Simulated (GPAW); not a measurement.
# Angle-resolved view of monolayer T-TaS2

How far below the vacuum do the levels of monolayer T-TaS2 lie, and where along the normal do they sit? The plain 1×1 cell leaves out the charge-density wave that the real sheet forms. Spin–orbit coupling is left out of the bands unless a step names it.

Main program and level: GPAW 26.7.0; DFT, PBEsol, PAW datasets of GPAW, plane waves, scalar-relativistic.

## 1. Set-up

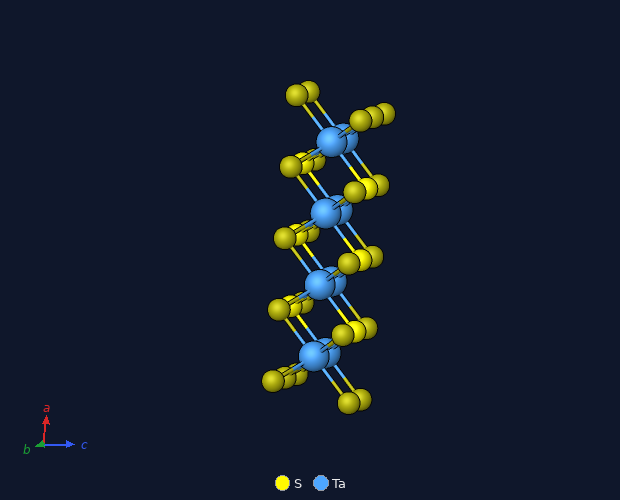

The starting structure, seen from the side, with the c axis across the page (sulfur yellow, tantalum blue). 3×1×1 cells are drawn. Some periodic images of atoms are drawn too.

The cell holds 3 atoms: 2 S and 1 Ta. Its edges and angles: a = 3.350 Å, b = 3.350 Å, c = 17.930 Å, α = 90.0°, β = 90.0°, γ = 120.0°. It derives from TaS2. How the cell was made: sheets cut from a layered crystal; 1 sheet. Regions: L1, 1 atom (1 S); L2, 1 atom (1 Ta); L3, 1 atom (1 S). Vacuum lies along c.

Coordinates:

```xyz
3
Lattice="3.3500 0.0000 0.0000 -1.6750 2.9012 0.0000 0.0000 0.0000 17.9300" Properties=species:S:1:pos:R:3
S     0.0000    1.9341   10.4300
Ta    0.0000    0.0000    8.9650
S     1.6750    0.9671    7.5000
```

## 2. Relaxation

The cut or typed positions aren't at rest, and spectra shift with geometry, so the relaxation comes first.

Contents of run.py:

```python
import json
import numpy as np
from ase import Atoms
from ase.parallel import paropen
from gpaw import GPAW, PW, FermiDirac, Mixer, MixerDif, setup_paths
from ase.constraints import FixAtoms
from ase.optimize import BFGS

setup_paths.insert(0, '.')
atoms = Atoms(['S', 'Ta', 'S'],
              cell=[[3.35, 0.0, 0.0], [-1.675, 2.901185, 0.0], [0.0, 0.0, 17.93]],
              scaled_positions=[[0.333333, 0.666667, 0.581707], [0.0, 0.0, 0.5], [0.666667, 0.333333, 0.418293]],
              pbc=(True, True, True),
              magmoms=[0.0, -0.6, 0.0])
params = dict(mode=PW(420),
              xc='PBEsol',
              kpts={'size': (6, 6, 1), 'gamma': True},
              occupations=FermiDirac(0.02),
              nbands=-8,
              maxiter=200,
              txt='gs.txt',
              mixer=MixerDif(0.05, 8, 80))
atoms.calc = calc = GPAW(**params)
opt = BFGS(atoms, trajectory='relax.traj', logfile='relax.log')
done = opt.run(fmax=0.03, steps=45)
atoms.get_potential_energy()
ef = calc.get_fermi_level()
nk, ns = len(calc.get_ibz_k_points()), calc.get_number_of_spins()
out = dict(free=atoms.get_potential_energy(force_consistent=True), ef=ef, nel=calc.get_number_of_electrons(), cell=atoms.cell[:], frac=atoms.get_scaled_positions(wrap=False),
           eig=[[calc.get_eigenvalues(k, s) for k in range(nk)] for s in range(ns)], forces=atoms.get_forces(apply_constraint=False), moments=atoms.get_magnetic_moments(), done=bool(done))
out['v'] = calc.get_electrostatic_potential().mean(axis=(0, 1))
with paropen('out.json', 'w') as f:
    json.dump(out, f, default=lambda a: a.tolist())
```

Command:

```sh
> gpaw-setup -f PBEsol S > setup.log
> gpaw-setup -f PBEsol Ta > setup.log
> OMP_NUM_THREADS=1 mpirun -n 4 gpaw python run.py > run.log
```

Numbers of over 12 decimals in the logs are rounded to 6 here.

Log:

```text
__  _  _
 | _ |_)|_||  |
 |__||  | ||/\| - 26.7.0

units:  Angstrom and eV
cores:  4
OpenMP: True

Versions:

Paths:

Git-hashes:

OMP_NUM_THREADS: 1

Environment variables:
  GPAW_CPUPY:          False
  GPAW_DEBUG:          False
  GPAW_MPI_BACKEND:    cgpaw
  GPAW_MPI_OPTIONS:    None
  GPAW_NO_C_EXTENSION: False
  GPAW_NO_GPU_MPI:     False
  GPAW_TRACE:          False
  GPAW_USE_GPUS:       False

Input parameters:
  mode=PW(ecut=420.0),
  kpts=MonkhorstPack(size=(6, 6, 1), gamma=True),
  maxiter=200,
  mixer=Pulay(name='pulay', nmaxold=8, beta=0.05, weight=80, sigma=0.015, g_ss=None),
  nbands=-8,
  occupations=Occupations(name='fermi-dirac', width=0.02, fixmagmom=False),
  xc=XC(name='PBEsol')

Diagonalizing LCAO Hamiltonian
Converting LCAO to pw mode

         S

       Ta
            S

Atoms  # Å, Bohr magnetons
|   | symbol |         x |        y |         z |    initial magnetic moments |
|---|--------|-----------|----------|-----------|-----------------------------|
| 0 |      S | -0.000002 | 1.934124 | 10.430007 | ( 0.0000,  0.0000,  0.0000) |
| 1 |     Ta |  0.000000 | 0.000000 |  8.965000 | ( 0.0000,  0.0000, -0.6000) |
| 2 |      S |  1.675002 | 0.967061 |  7.499993 | ( 0.0000,  0.0000,  0.0000) |

Unit cell  # Å
| periodic |         x |        y |         z |   lengths |     angles |
|----------|-----------|----------|-----------|-----------|------------|
|      yes |  3.350000 | 0.000000 |  0.000000 |  3.350000 |  90.000000 |
|      yes | -1.675000 | 2.901185 |  0.000000 |  3.350000 |  90.000000 |
|      yes |  0.000000 | 0.000000 | 17.930000 | 17.930000 | 120.000001 |

Number of symmetries: 2
Symmetry operations  # r_c * U_cc + t_c -> r_c
|   | kind |            matrix            |
|---|------|------------------------------|
| 0 |  E   |  1, 0, 0,  0, 1, 0,  0, 0, 1 |
| 1 |  i   | -1, 0, 0,  0,-1, 0,  0, 0,-1 |

BZ-sampling:
  Number of BZ points: 36
  Number of IBZ points: 20

  Monkhorst-Pack size: [6, 6, 1]
  Monkhorst-Pack shift: [0.083333, 0.083333, 0.0]

K-points  # in reciprocal-cell coordinates
|     |                                coordinates |     weight |
|-----|--------------------------------------------|------------|
|   0 | (  0.00000000,   0.00000000,   0.00000000) | 0.02777778 |
|   1 | (  0.00000000,   0.16666667,   0.00000000) | 0.05555556 |
|   2 | (  0.00000000,   0.33333333,   0.00000000) | 0.05555556 |
|   3 | (  0.00000000,   0.50000000,   0.00000000) | 0.02777778 |
|   4 | (  0.16666667,  -0.33333333,   0.00000000) | 0.05555556 |
|   5 | (  0.16666667,  -0.16666667,   0.00000000) | 0.05555556 |
|   6 | (  0.16666667,   0.00000000,   0.00000000) | 0.05555556 |
|   7 | (  0.16666667,   0.16666667,   0.00000000) | 0.05555556 |
|   8 | (  0.16666667,   0.33333333,   0.00000000) | 0.05555556 |
|   9 | (  0.16666667,   0.50000000,   0.00000000) | 0.05555556 |
| ... |                                            |            |
|  19 | (  0.50000000,   0.50000000,   0.00000000) | 0.02777778 |

Plane wave coefficients: 3455
Cutoff: 420.0 eV

Spin-components: 2 (collinear spins)
Bands:           21
Projectors:      16
Spin-degeneracy: 1
Datatype:        complex128

  Storage: CPU
  Wave functions: 46_435_200 bytes (11_608_800 per core)
  Projectors: 25_428_800 bytes (6_357_200 per core)

Parallelization:
  kpt:    4
  domain: 1
  band:   1

Density:
  Valence electrons: 25.0
  Components: 2
  Grid points: [16 16 90]
  Charge: 0.0  # |e|

Potential:
  Grid points: [16 16 90]

species:
  S:
    name:    Sulfur
    Z:       16.0
    valence: 6
    core:    10
    charge:  0.0  # [|e|]
    compensation charges:
      type: gauss
      rc: 0.24  # [Å]
      lmax: 2
    cutoffs:
      filter: 1.77  # [Å]
      core: 1.66  # [Å]
    projectors
    | kind |    occ | energy [eV] | rcut [Å] |
    |------|--------|-------------|----------|
    |   3s |  2.000 |     -17.192 |    0.974 |
    |   3p |  4.000 |      -6.978 |    0.979 |
    |    s |        |      10.020 |    0.974 |
    |    p |        |      20.234 |    0.979 |
    |    d |        |       0.000 |    0.900 |

    Using partial waves for S as LCAO basis

  Ta:
    name:    Tantalum
    Z:       73.0
    valence: 13
    core:    60
    charge:  0.0  # [|e|]
    compensation charges:
      type: gauss
      rc: 0.42  # [Å]
      lmax: 2
    cutoffs:
      filter: 2.36  # [Å]
      core: 3.45  # [Å]
    projectors
    | kind |    occ | energy [eV] | rcut [Å] |
    |------|--------|-------------|----------|
    |   5s |  2.000 |     -72.818 |    1.365 |
    |   6s |  2.000 |      -5.457 |    1.365 |
    |   5p |  6.000 |     -39.444 |    1.349 |
    |   6p |  0.000 |      -1.369 |    1.349 |
    |   5d |  3.000 |      -3.632 |    1.307 |
    |    d |        |      23.579 |    1.307 |

    Using partial waves for Ta as LCAO basis

Reference energy: -445726.538969  # eV

eigensolver:
  PPCG
  Converge bands: occupied
  niter=2

density mixing:
  Pulay-Mixer
  Linear mixing parameters: 0.05
  Old densities: 8
  Fourier metric: weight=80, sigma=0.015

occupation numbers:
  Fermi-Dirac:
    width: 0.0200  # eV

poisson solver:
  ecut: 3360.0  # eV

xc functional:
  name: PBEsol with 2 nearest neighbor stencil

Initialization done in: 2.188 s

convergence criteria:
- Maximum [total energy] change in last 3 cyles: 0.0005 eV / valence electron
- Maximum integral of absolute [dens]ity change: 0.0001 electrons / valence electron
- Maximum integral of absolute [eigenst]ate change: 4e-08 eV^2 / valence electron
maximum number of iterations: 200

SCF iterations
|iter     |     time |      energy | eigst |  dens |  magmom |
|---------|----------|-------------|-------|-------|---------|
|iter:   1|       0s |  -22.856246 | +0.28 |       |  -0.5989|
|iter:   2|       0s |  -22.809518 | -1.09 | -1.07 |  -0.5882|
|iter:   3|       1s |  -22.461134 | -1.54 | -1.10 |  -0.5050|
|iter:   4|       2s |  -22.425241 | -2.37 | -1.29 |  -0.4558|
|iter:   5|       3s |  -22.416392 | -2.15 | -1.36 |  -0.3049|
|iter:   6|       4s |  -22.433956 | -2.52 | -1.63 |  -0.2456|
|iter:   7|       5s |  -22.420905 | -2.70 | -1.68 |  -0.1242|
|iter:   8|       5s |  -22.421345 | -4.30 | -2.25 |  -0.1169|
|iter:   9|       6s |  -22.422068c| -3.99 | -2.27 |  -0.0678|
|iter:  10|       7s |  -22.422135c| -4.87 | -2.63 |  -0.0593|
|iter:  11|       8s |  -22.422232c| -5.59 | -2.74 |  -0.0504|
|iter:  12|       9s |  -22.422359c| -5.34 | -2.86 |  -0.0327|
|iter:  13|       9s |  -22.422377c| -6.12 | -3.12 |  -0.0275|
|iter:  14|      10s |  -22.422405c| -5.42 | -3.23 |  -0.0069|
[...]
| 0.000000 | 0.000000 | -0.000007 |  # S    2

Fermi level: -0.612
Eigenvalues  # (at kpt = [0.000, 0.000, 0.000])
| band index |      eig [eV] | occ [0-1] |      eig [eV] | occ [0-1] |
|------------|---------------|-----------|---------------|-----------|
[...]
|        ... |               |           |               |           |
[...]
No gap
No difference between direct/indirect transitions

Forces  # eV/Ang
|        x |        y |        z |
|----------|----------|----------|
| -0.00002 |  0.00002 |  0.59877 |  # S    0
|  0.00000 |  0.00000 |  0.00000 |  # Ta   1
|  0.00002 | -0.00002 | -0.59877 |  # S    2

Force computation time: 0.072  # s

         S

       Ta
            S

Atoms  # Å, Bohr magnetons
|   | symbol |        x |         y |         z |    initial magnetic moments |
|---|--------|----------|-----------|-----------|-----------------------------|
| 0 |      S | 0.000001 |  1.934123 | 10.474506 | ( 0.0000,  0.0000, -0.0000) |
| 1 |     Ta | 0.000000 | -0.000000 |  8.965000 | ( 0.0000,  0.0000, -0.0000) |
| 2 |      S | 1.674999 |  0.967062 |  7.455494 | ( 0.0000,  0.0000, -0.0000) |

Unit cell  # Å
| periodic |         x |        y |         z |   lengths |     angles |
|----------|-----------|----------|-----------|-----------|------------|
|      yes |  3.350000 | 0.000000 |  0.000000 |  3.350000 |  90.000000 |
|      yes | -1.675000 | 2.901185 |  0.000000 |  3.350000 |  90.000000 |
|      yes |  0.000000 | 0.000000 | 17.930000 | 17.930000 | 120.000001 |

Initialization done in: 0.287 s

convergence criteria:
- Maximum [total energy] change in last 3 cyles: 0.0005 eV / valence electron
- Maximum integral of absolute [dens]ity change: 0.0001 electrons / valence electron
- Maximum integral of absolute [eigenst]ate change: 4e-08 eV^2 / valence electron
maximum number of iterations: 200

SCF iterations
|iter     |     time |      energy | eigst |  dens |  magmom |
|---------|----------|-------------|-------|-------|---------|
|iter:   1|      23s |  -22.552500 | -1.83 |       |  -0.0001|
|iter:   2|      24s |  -22.529112 | -3.75 | -1.86 |  -0.0001|
|iter:   3|      24s |  -22.482903 | -2.55 | -1.96 |  -0.0000|
|iter:   4|      25s |  -22.473960 | -3.24 | -2.23 |  -0.0000|
|iter:   5|      26s |  -22.463200 | -2.95 | -2.50 |  -0.0000|
|iter:   6|      27s |  -22.462203c| -3.42 | -2.49 |  -0.0000|
[...]
|iter:  10|      30s |  -22.460528c| -6.82 | -3.87 |  -0.0000|
|iter:  11|      31s |  -22.460521c| -7.13 | -4.10c|  -0.0000|
|iter:  12|      32s |  -22.460523c| -7.58c| -4.64c|  -0.0000|

Converged in 12 steps
SCF loop duration: 9.449 s (0.787 s/step)
Energy contributions relative to reference atoms: (reference = -445726.538969)

Energy contributions:
  Kinetic:          20.234195
  Coulomb:         -22.097664
  Zero:             -0.167742
  External:          0.000000
  Xc:              -20.426757
  Entropy:          -0.005108
  Spinorbit:         0.000000
  ----------------------------
  Free energy:     -22.463077
  Extrapolated:    -22.460523

dipole moment: (-6.022332, -10.430984, 0.000072)  # |e|*Ang

Total magnetic moment: (0.000000, 0.000000, -0.000022)

Local magnetic moments
|        x |        y |         z |
|----------|----------|-----------|
| 0.000000 | 0.000000 | -0.000001 |  # S    0
| 0.000000 | 0.000000 | -0.000013 |  # Ta   1
| 0.000000 | 0.000000 | -0.000001 |  # S    2

Fermi level: -0.648
Eigenvalues  # (at kpt = [0.000, 0.000, 0.000])
| band index |      eig [eV] | occ [0-1] |      eig [eV] | occ [0-1] |
|------------|---------------|-----------|---------------|-----------|
[...]
|        ... |               |           |               |           |
[...]
No gap
No difference between direct/indirect transitions

Forces  # eV/Ang
|        x |        y |        z |
|----------|----------|----------|
| -0.00001 |  0.00001 |  0.07916 |  # S    0
|  0.00000 |  0.00000 |  0.00000 |  # Ta   1
|  0.00001 | -0.00001 | -0.07916 |  # S    2

Force computation time: 0.082  # s

         S

       Ta
            S

Atoms  # Å, Bohr magnetons
|   | symbol |        x |         y |         z |    initial magnetic moments |
|---|--------|----------|-----------|-----------|-----------------------------|
| 0 |      S | 0.000001 |  1.934123 | 10.479525 | ( 0.0000,  0.0000, -0.0000) |
| 1 |     Ta | 0.000000 | -0.000000 |  8.965000 | ( 0.0000,  0.0000, -0.0000) |
| 2 |      S | 1.674999 |  0.967062 |  7.450475 | ( 0.0000,  0.0000, -0.0000) |

Unit cell  # Å
| periodic |         x |        y |         z |   lengths |     angles |
|----------|-----------|----------|-----------|-----------|------------|
|      yes |  3.350000 | 0.000000 |  0.000000 |  3.350000 |  90.000000 |
|      yes | -1.675000 | 2.901185 |  0.000000 |  3.350000 |  90.000000 |
|      yes |  0.000000 | 0.000000 | 17.930000 | 17.930000 | 120.000001 |

Initialization done in: 0.280 s

convergence criteria:
- Maximum [total energy] change in last 3 cyles: 0.0005 eV / valence electron
- Maximum integral of absolute [dens]ity change: 0.0001 electrons / valence electron
- Maximum integral of absolute [eigenst]ate change: 4e-08 eV^2 / valence electron
maximum number of iterations: 200

SCF iterations
|iter     |     time |      energy | eigst |  dens |  magmom |
|---------|----------|-------------|-------|-------|---------|
|iter:   1|      33s |  -22.463127c| -3.47 |       |  -0.0000|
|iter:   2|      33s |  -22.462495c| -5.38 | -2.67 |  -0.0000|
|iter:   3|      34s |  -22.461261c| -4.27 | -2.78 |  -0.0000|
|iter:   4|      35s |  -22.461033c| -4.79 | -3.02 |  -0.0000|
|iter:   5|      36s |  -22.460768c| -4.74 | -3.43 |  -0.0000|
|iter:   6|      37s |  -22.460741c| -5.23 | -3.33 |  -0.0000|
|iter:   7|      38s |  -22.460729c| -6.98 | -3.67 |  -0.0000|
|iter:   8|      38s |  -22.460719c| -6.28 | -3.77 |  -0.0000|
|iter:   9|      39s |  -22.460717c| -7.62c| -4.41c|  -0.0000|

Converged in 9 steps
SCF loop duration: 7.173 s (0.797 s/step)
Energy contributions relative to reference atoms: (reference = -445726.538969)

Energy contributions:
  Kinetic:          19.491971
  Coulomb:         -21.477055
  Zero:             -0.166669
  External:          0.000000
  Xc:              -20.306147
  Entropy:          -0.005636
  Spinorbit:         0.000000
  ----------------------------
  Free energy:     -22.463535
  Extrapolated:    -22.460717

dipole moment: (-6.022583, -10.431420, 0.000233)  # |e|*Ang

Total magnetic moment: (0.000000, 0.000000, -0.000014)

Local magnetic moments
|        x |        y |         z |
|----------|----------|-----------|
| 0.000000 | 0.000000 | -0.000001 |  # S    0
| 0.000000 | 0.000000 | -0.000008 |  # Ta   1
| 0.000000 | 0.000000 | -0.000001 |  # S    2

Fermi level: -0.654
Eigenvalues  # (at kpt = [0.000, 0.000, 0.000])
| band index |      eig [eV] | occ [0-1] |      eig [eV] | occ [0-1] |
|------------|---------------|-----------|---------------|-----------|
[...]
|        ... |               |           |               |           |
[...]
|         13 |        -0.686 |     0.836 |        -0.686 |     0.836 |
|         14 |        -0.345 |     0.000 |        -0.345 |     0.000 |
|         15 |         3.328 |     0.000 |         3.328 |     0.000 |
|         16 |         3.328 |     0.000 |         3.328 |     0.000 |
|         17 |         3.647 |     0.000 |         3.647 |     0.000 |
|         18 |         3.967 |     0.000 |         3.967 |     0.000 |
|         19 |         4.596 |     0.000 |         4.596 |     0.000 |
|         20 |         4.679 |     0.000 |         4.679 |     0.000 |

No gap
No difference between direct/indirect transitions

Forces  # eV/Ang
|        x |        y |        z |
|----------|----------|----------|
| -0.00001 |  0.00001 |  0.01286 |  # S    0
|  0.00000 |  0.00000 |  0.00000 |  # Ta   1
|  0.00001 | -0.00001 | -0.01286 |  # S    2

Force computation time: 0.073  # s
```

Wall time 45 s (4 MPI ranks of Intel Xeon Platinum 8488C (Sapphire Rapids), shared host).

Relaxation path:

| step | energy less that of the first step (eV) | largest force (eV/Å) |
| --- | --- | --- |
| 1 | 0.0000 | 0.8088 |
| 2 | -0.0164 | 0.5988 |
| 3 | -0.0381 | 0.0792 |
| 4 | -0.0383 | 0.0129 |

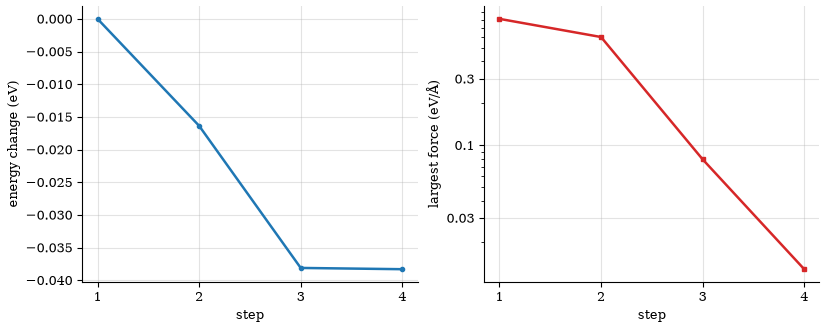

Energy and largest force along the relaxation.

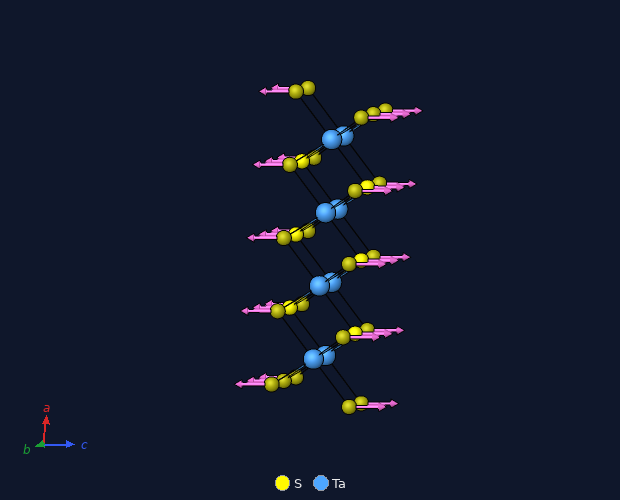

Displacements in the relaxation, exaggerated; the longest in the cell stands for 0.05 Å. 3×1×1 cells are drawn. Some periodic images of atoms are drawn too.

The atoms that moved most (Å):

| atom | dx | dy | dz | length |
| --- | --- | --- | --- | --- |
| S1 | 0.000 | 0.000 | 0.050 | 0.050 |
| S3 | 0.000 | 0.000 | -0.050 | 0.050 |

Final coordinates:

```xyz
3
Lattice="3.3500 0.0000 0.0000 -1.6750 2.9012 0.0000 0.0000 0.0000 17.9300" Properties=species:S:1:pos:R:3
S     0.0000    1.9341   10.4795
Ta    0.0000    0.0000    8.9650
S     1.6750    0.9671    7.4505
```

Numbers from this step:

```yaml
free_energy: -22.46 eV
fermi_energy: -0.6536 eV
work_function_upper_face: 4.907 eV
work_function_lower_face: 4.907 eV
```

The relaxation ends 13 meV an atom lower, with a reported largest force of 0.013 eV/Å.

(Continued in part 2 of 2.)

[Logs are printed without paths, hosts, clocks, repeated set-up lines and the standing remarks that a program may print on its own settings, such as how far it seeks lower states.]

[Hosts, paths, dates, database ids (printed as entryN), source tags and the programs' standing remarks are cut or masked in the printed files.]

[Maps of the electrostatic potential energy from the unnamed code leave out the sawtooth potential of an applied field or a dipole correction, so their vacuum need not be flat; work functions include it.]
